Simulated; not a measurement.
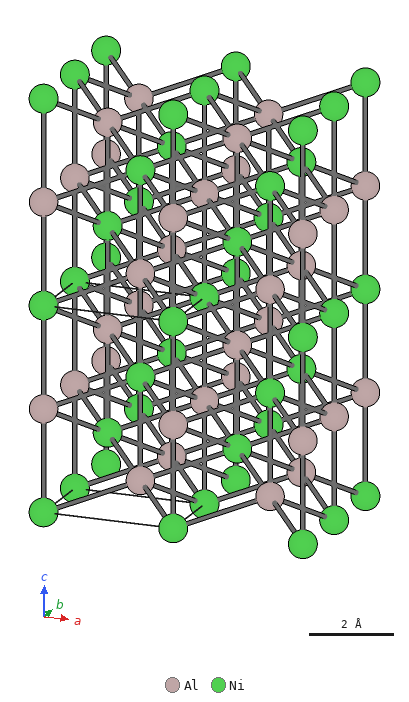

The starting structure (ball-and-stick view of the cell of the calculation, repeated 2 × 2 × 2, seen slightly off an axis). An atom can appear more than once, as a periodic image. Near neighbours in the periodic cell (some may lie outside the picture): Al has 8 Ni at 2.51 Å; Ni has 8 Al at 2.51 Å.

**AlNi: geometry relaxation (part 1 of 2)**

- system: AlNi (6 atoms in the cell)
- method: DFT PBE, scalar-relativistic, plane waves, PAW, spin-polarised

The structure derives from a Materials Project entry. It belongs to a series of runs on one base structure; here: 0 of 3 Ni sites taken by Pt, cell and atoms relaxed.

Output
```
Engine: dft, x86_64-unknown-linux-gnu
Pseudopotentials: kind: paw
Pseudopotential: Al, paw, valence charge 3, recommended cutoff 420 eV (normal), Al.paw
Pseudopotential: Ni, paw, valence charge 18, recommended cutoff 420 eV (normal), Ni.paw
Functional definition: PBE
  parameter kappa = 0.804
  parameter beta = 0.06672455060314922
  exchange = pbe_x(kappa = kappa, mu = beta*pi^2/3)
  correlation = pbe_c(beta = beta)
Crystal: 6 atoms, lattice volume = 72.645 Å³
Basis set: ecut = 420 eV, 1409 PW (Γ), exchange–correlation on 60×60×72 points (8 copies of the dense FFT grid, shifted against one another)
Bands: 42, of which v1, the nominal top of the filled ones, is band 32 counted from 1 (31 counted from 0)
Symmetry: 36 space group operations
Space group: Pm-3m (ITA 221), of the structure as read, at distance tolerance 4.2e-5 Å
Magnetic group: BNS 221.92 (UNI 1594), of the structure as read, at distance tolerance 4.2e-5 Å
k-points: 131 of 1152
Non-local potential: Al, projectors of the file, l = 0: 2, l = 1: 2, l = 2: 1
Non-local potential: Ni, projectors of the file, l = 0: 3, l = 1: 2, l = 2: 3, l = 3: 1
PAW form: soft (Blöchl's): semilocal exchange-correlation on the pseudo side does not see the compensation charge
PAW one-centre angular grid: Al, 110 points (default); XC on 64 Gauss nodes
PAW one-centre angular grid: Ni, 590 points (default); XC on 64 Gauss nodes
Initial density: superposition of atomic densities (chi_scale 0.1, normalization cell)
Starting moments: Σ|m| = 6 μB on 3 of 6 sites
Initial wavefunctions: pseudopotential atomic-orbital guess
Functional: x = pbe(κ = 0.804, μ = 0.2195149727645171), c = pbe(β = 0.06672455060314922)
SCF iter   1: F=—  HF=-19129.019285 eV  |F-HF|=—  |Δ(HF+E_count)|=         —  Δρ=1.00e-1 (↑1.00e-1 ↓5.35e-2)  dr2=2.30e0  dr2_m=3.46e0  M=2.839 μB ∫|m|=3.832 μB  β_m=0.30  ethr=3.10e-3  ⟨swp⟩=8.2  Hψ=47928  notcnv=0  defer=19
Mixer restart at iter 1: flushing history
preconditioner: auto → Kerker (q_TF=auto, 2.664 Å⁻¹)  [metal: Δε(μ)=0.004 eV  Ē_g=8.116 eV  σ=0.100 eV  W_gap=0.02  n_scr=22 (ndim 8)  ℏωp=27.2 eV  f_vac=0.000  D(μ)=2.62/eV (n_scr^D=22)]
spin=Collinear: Kerker preconditioning applied to the charge; magnetization (m = ρ↑ − ρ↓) channel mixes plain (no charge-response kernel on spin).
SCF iter   2: F=—  HF=-19129.145248 eV  |F-HF|=—  |Δ(HF+E_count)|=   1.26e-1  Δρ=8.81e-2 (↑5.67e-2 ↓8.81e-2)  dr2=9.38e-1  dr2_m=3.37e0  M=2.280 μB ∫|m|=3.131 μB  β_m=0.61  ethr=3.10e-3  ⟨swp⟩=2.0  Hψ=18312  notcnv=0  defer=929
SCF iter   3: F=—  HF=-19132.996389 eV  |F-HF|=—  |Δ(HF+E_count)|=    3.85e0  Δρ=6.76e-2 (↑4.52e-2 ↓6.76e-2)  dr2=7.24e-1  dr2_m=2.08e0  M=1.650 μB ∫|m|=2.297 μB  β_m=0.26  ethr=1.49e-3  ⟨swp⟩=2.6  Hψ=17974  notcnv=0  defer=931
SCF iter   4: F=—  HF=-19134.575980 eV  |F-HF|=—  |Δ(HF+E_count)|=    1.58e0  Δρ=4.96e-2 (↑3.46e-2 ↓4.96e-2)  dr2=4.28e-1  dr2_m=1.16e0  M=1.168 μB ∫|m|=1.631 μB  β_m=0.47  ethr=1.15e-3  ⟨swp⟩=2.3  Hψ=16602  notcnv=0  defer=1029
SCF iter   5: F=—  HF=-19135.589091 eV  |F-HF|=—  |Δ(HF+E_count)|=    1.01e0  Δρ=2.85e-2 (↑2.85e-2 ↓5.65e-3)  dr2=4.01e-1  dr2_m=1.08e-1  M=0.311 μB ∫|m|=0.451 μB  β_m=0.84  ethr=6.80e-4  ⟨swp⟩=3.1  Hψ=20606  notcnv=0  defer=1028
SCF iter   6: F=—  HF=-19135.522832 eV  |F-HF|=—  |Δ(HF+E_count)|=   6.63e-2  Δρ=2.22e-2 (↑1.18e-2 ↓2.22e-2)  dr2=5.72e-1  dr2_m=2.01e-2  M=-0.176 μB ∫|m|=0.253 μB  β_m=0.92  ethr=6.37e-4  ⟨swp⟩=2.1  Hψ=16080  notcnv=0  defer=1030
SCF iter   7: F=—  HF=-19135.599006 eV  |F-HF|=—  |Δ(HF+E_count)|=         —  Δρ=3.88e-3 (↑3.28e-3 ↓3.88e-3)  dr2=1.12e-3  dr2_m=8.36e-3  M=-0.011 μB ∫|m|=0.029 μB  β_m=0.92  ethr=6.37e-4  ⟨swp⟩=2.0  Hψ=16581  notcnv=0  defer=1031
Mixer restart at iter 7: flushing history
SCF iter   8: F=—  HF=-19135.599509 eV  |F-HF|=—  |Δ(HF+E_count)|=   5.03e-4  Δρ=2.60e-3 (↑2.60e-3 ↓1.08e-3)  dr2=5.15e-3  dr2_m=4.26e-4  M=-0.003 μB ∫|m|=0.009 μB  β_m=0.96  ethr=1.78e-6  ⟨swp⟩=2.0  Hψ=21421  notcnv=0  defer=1013
SCF iter   9: F=—  HF=-19135.604215 eV  |F-HF|=—  |Δ(HF+E_count)|=   4.71e-3  Δρ=3.98e-3 (↑3.53e-3 ↓3.98e-3)  dr2=2.35e-2  dr2_m=3.55e-5  M=-0.001 μB ∫|m|=0.003 μB  β_m=0.65  ethr=1.78e-6  ⟨swp⟩=2.3  Hψ=21122  notcnv=0  defer=1010  recentre
SCF iter  10: F=—  HF=-19135.598357 eV  |F-HF|=—  |Δ(HF+E_count)|=   5.86e-3  Δρ=2.09e-4 (↑2.09e-4 ↓1.45e-4)  dr2=5.83e-5  dr2_m=1.06e-6  M=0.000 μB ∫|m|=0.002 μB  β_m=0.83  ethr=1.78e-6  ⟨swp⟩=2.0  Hψ=20818  notcnv=0  defer=1013
SCF iter  11: F=—  HF=-19135.598395 eV  |F-HF|=—  |Δ(HF+E_count)|=   3.80e-5  Δρ=1.54e-4 (↑1.54e-4 ↓1.51e-4)  dr2=4.38e-5  dr2_m=5.23e-9  M=0.000 μB ∫|m|=0.000 μB  β_m=0.91  ethr=9.26e-8  ⟨swp⟩=2.0  Hψ=15282  notcnv=0  defer=1013
SCF iter  12: F=—  HF=-19135.598397 eV  |F-HF|=—  |Δ(HF+E_count)|=   1.79e-6  Δρ=1.26e-4 (↑1.24e-4 ↓1.26e-4)  dr2=2.96e-5  dr2_m=1.31e-9  M=0.000 μB ∫|m|=0.000 μB  β_m=0.94  ethr=6.94e-8  ⟨swp⟩=1.0  Hψ=11004  notcnv=0  defer=1013
SCF iter  13: F=—  HF=-19135.598391 eV  |F-HF|=—  |Δ(HF+E_count)|=   5.11e-6  Δρ=1.66e-5 (↑1.66e-5 ↓1.56e-5)  dr2=5.00e-7  dr2_m=2.09e-10  M=0.000 μB ∫|m|=0.000 μB  β_m=0.94  ethr=4.70e-8  ⟨swp⟩=2.1  Hψ=13156  notcnv=0  defer=1013
SCF iter  14: F=—  HF=-19135.598391 eV  |F-HF|=—  |Δ(HF+E_count)|=   1.13e-7  Δρ=1.76e-6 (↑1.76e-6 ↓7.65e-7)  dr2=2.57e-9  dr2_m=2.47e-10  M=0.000 μB ∫|m|=0.000 μB  β_m=0.97  ethr=7.94e-10  ⟨swp⟩=2.1  Hψ=14501  notcnv=0  defer=1013
SCF iter  15: F=-19135.598391 eV  HF=-19135.598391 eV  |F-HF|=1.02e-10  |Δ(HF+E_count)|=  4.04e-10  Δρ=3.23e-7 (↑1.81e-7 ↓3.23e-7)  dr2=1.55e-10  dr2_m=4.59e-12  M=0.000 μB ∫|m|=0.000 μB  ethr=4.08e-12  ⟨swp⟩=10.5  Hψ=66200  notcnv=0
WARN: the starting moments were not kept: the SCF closed with an absolute magnetisation of 2.5e-6 μB, where they sum to 6 μB in size (3 sites). That is at most 0.1 of that sum. Measured as dr2_m measures the in/out step, that magnetisation stands 3.1e-12 eV from none, at or under the dr2_threshold of 1.0e-7 eV: it is no larger than a step whose dr2_m would equal this threshold. The system may hold no moment; this SCF shows only that its start led to no more than that. To try another start: raise the starting moments (crystal.atoms[].spin, magnetization.per_species, magnetization.initial_magnetization, or on a non-collinear deck that types none of these the spinor_matrix: blocks that start its atoms; where the total moment is fixed, keep their sum and leave initial_magnetization as it is; typed ones take the place of any that the run laid by itself, positive ones on a crystal's lanthanoids without a Hubbard term where scf.initial_density.shell_occupations: [] is typed) or, if the notice of its spin-set hold's release reads "site moments contracting" or "site moments show no strong build", lengthen the hold (scf.mixing.spin_hold: { on: { confirm: 4 } }). Each may lead to a state that holds a moment. A second SCF, from the converged charge density, with the starting moments and any scf.initial_density.shell_occupations laid on it anew, would have followed, and was not run: the deck does not ask for one (magnetization.retry_lost_moments is false, the default). To let it run, set magnetization.retry_lost_moments: true and run the deck again, where that key's refused combinations let it; where memory then withholds it, that run's warning says so.
SCF 1 converged in 15 iterations: F = -19135.598391 eV  dr2 = 1.55e-10
  greatest PAW one-centre occupation: 1.001 electrons in one spin orbital (limit 2), on the Ni atom at site 5 (counted from 0), in its partial waves of l = 1
relax step   1: F+E_penalty+E_count = -19135.59839135 eV  Δ(F+E_penalty+E_count) = +0.000e0 eV  max|allowed force component| = 2.228e-28 eV/Å  Δτ_max = 0.0000 Å  P = -0.002 GPa  Ω = 72.645 Å³  (15 SCF iters, accepted)
Initial density: handed on by an earlier stage of this run
Starting moments: Σ|m| = 6 μB on 3 of 6 sites; this step starts from the density that it was given
Initial wavefunctions: pseudopotential atomic-orbital guess (no wavefunctions were taken with the density)
iter 1 solved again at ethr=4.75e-8 eV; its pass at ethr=3.10e-3 eV (dr2=2.99e-5 eV) is discarded
SCF iter   1: F=—  HF=-19135.598392 eV  |F-HF|=—  |Δ(HF+E_count)|=         —  Δρ=1.60e-7 (↑1.60e-7 ↓1.55e-7)  dr2=3.08e-11  dr2_m=7.30e-12  M=0.000 μB ∫|m|=0.000 μB  β_m=0.65  ethr=4.75e-8  ⟨swp⟩=3.0  Hψ=77894  notcnv=0
eigensolver tolerance schedule: the retry pair's looser diagonalisation over-reported the residual by 970978.15 of it (diagonalisation noise at an unbounded share of the residual, at the tolerance the schedule requests for it); recorded, not acted on — ethr = c·dr2/N_el stays at c = 1.0e-1
preconditioner: auto → none  [metal: Δε(μ)=0.004 eV  Ē_g=8.182 eV  σ=0.100 eV  W_gap=0.03  n_scr=8 (ndim 8)  ℏωp=27.2 eV  f_vac=0.000  D(μ)=2.33/eV (n_scr^D=20)]
SCF iter   2: F=—  HF=-19135.598391 eV  |F-HF|=—  |Δ(HF+E_count)|=   7.69e-7  Δρ=1.78e-7 (↑6.42e-8 ↓1.78e-7)  dr2=2.85e-11  dr2_m=2.46e-12  M=0.000 μB ∫|m|=0.000 μB  β_m=0.65  ethr=1.00e-12  ⟨swp⟩=3.1  Hψ=22470  notcnv=0
SCF iter   3: F=-19135.598391 eV  HF=-19135.598391 eV  |F-HF|=6.55e-11  |Δ(HF+E_count)|=  7.28e-12  Δρ=2.23e-7 (↑2.23e-7 ↓1.72e-7)  dr2=7.07e-11  dr2_m=4.41e-13  M=0.000 μB ∫|m|=0.000 μB  ethr=1.00e-12  ⟨swp⟩=5.0  Hψ=51331  notcnv=0
the starting moments were not kept: the SCF closed with an absolute magnetisation of 8.0e-7 μB, where they sum to 6 μB in size (3 sites). That is at most 0.1 of that sum. Measured as dr2_m measures the in/out step, that magnetisation stands 3.0e-13 eV from none, at or under the dr2_threshold of 5.4e-10 eV: it is no larger than a step whose dr2_m would equal this threshold.
SCF 2 converged in 3 iterations: F = -19135.598391 eV  dr2 = 7.07e-11
relax step   2: F+E_penalty+E_count = -19135.59839135 eV  Δ(F+E_penalty+E_count) = -1.819e-11 eV  max|allowed force component| = 1.662e-28 eV/Å  Δτ_max = 0.0000 Å  P = -0.002 GPa  Ω = 72.645 Å³  stress off target by 8.15e-2 GPa  SCF on the basis re-selected at this cell (its energy is not comparable with the rows above)  (3 SCF iters)
```

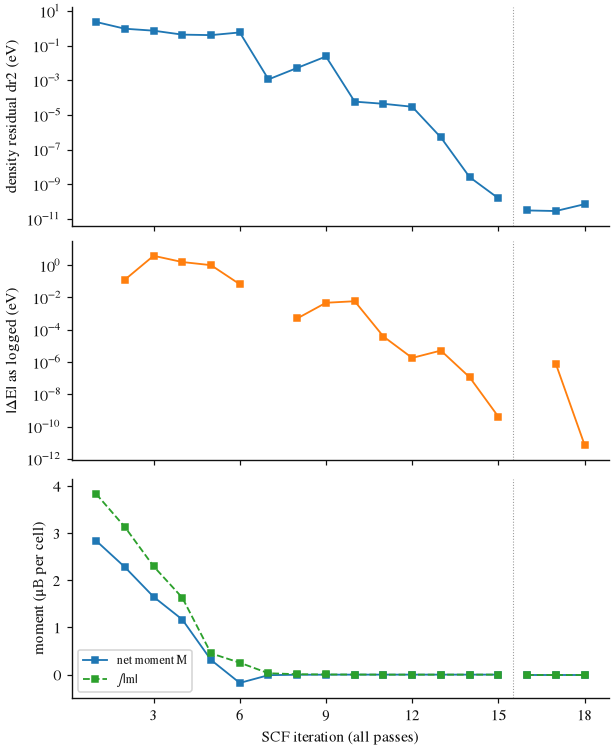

Convergence of the self-consistent field: density residual dr2, size of the energy change and magnetic moment against the SCF iteration. The dotted lines part the SCF passes of the relaxation: geometry steps, rejected trials and re-solves on a re-selected basis. The passes take 15 and 3 iterations. The net moment goes from 2.8 to 0.0 μB per cell, and ∫|m| falls to zero.

```
basis re-selected at this cell: Δ(F+E_penalty+E_count) = -1.819e-11 eV, ΔP = -0.000 GPa vs the last step (what re-selecting the basis moved, of the pressure what is left beyond the Pulay correction that the steps carried, after the strain that the cell walked since its last selection, with what the two solves' SCF thresholds leave and, on support functions, any second-order correction that the steps lacked; it is no measure of the basis error at this ecutwfc). This SCF's stress stands 8.15e-2 GPa from its target on what of the cell is left free (relax.cell.stress_tol is 1.50e-1 GPa) and its largest allowed force component is 1.66e-28 eV/Å (relax.f_tol is 1.50e-2 eV/Å): within both
SCF converged after 3 iterations
Magnetization: 0.0000 μB (31.5000 up, 31.5000 down)
Absolute magnetization: 0.0000 μB (∫|ρ↑−ρ↓|, with the PAW one-centre terms)
Spin contamination: 0.0000 ħ² per cell (⟨S²⟩ above its minimum at these occupations)
Per-site moments (μB) at R_I (Å): [(-1.3959910185996573e-8, 1.03351508311741), (-1.395990987446829e-8, 1.0335150831174096), (-1.3959909998098122e-8, 1.03351508311741), (1.5045057655661627e-7, 1.0335150831174098), (1.5045057662242895e-7, 1.0335150831174098), (1.504505766263107e-7, 1.0335150831174096)]
Free energy (F): -19135.598391 eV
Harris-Foulkes:  -19135.598391 eV  (|F-HF|=6.55e-11)
Internal energy: -19135.586751 eV  (E = F + TS)
E sigma→0 (E₀):  -19135.592571 eV
Entropy (-TS):   -0.011640 eV (-1.940 meV/atom)
Fermi energy:    13.780603 eV
```

The PBE cell relaxation behind this (6 atoms in its input) took 49 s of wall time on one thread of virtual AMD Turin (Zen 5), with a peak memory of 0.83 GiB. Launch command: `dft run input.yaml --threads 1 --pin off --max-ram 2560MiB --backend cpu --events-out ev --progress --plain --runs-dir out`. The host was shared, so the time is rough. The program was a development build.
